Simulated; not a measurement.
# Atoms in Ta₂Cd₂O₇

Ta₂Cd₂O₇ in the cubic space group Fd3̄m, with a = 10.391 Å. Cell and atoms were relaxed with r²SCAN.

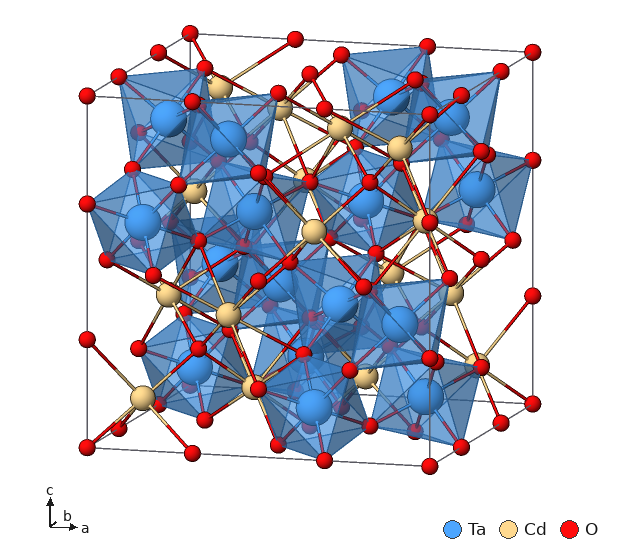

The Ta atoms sit inside the shaded polyhedra. Thin lines mark the conventional cell.

Each Ta has six O neighbours, 1.97 Å away, at the corners of an octahedron. Each Cd has eight O neighbours, two at 2.25 Å and six at 2.64 Å. The TaO₆ octahedra share corners with one another. Taken together, the bonds run through the whole crystal in three dimensions.

The conventional cell holds 8 formula units in 1121.8 Å³, which makes a density of 8.27 g/cm³.

Measured cost: 31 s on 8 threads of Arm Neoverse V1, shared host (cell relaxation, r2SCAN, Ta2Cd2O7, 22 atoms, k-mesh 4×4×4, cutoff 500 eV).
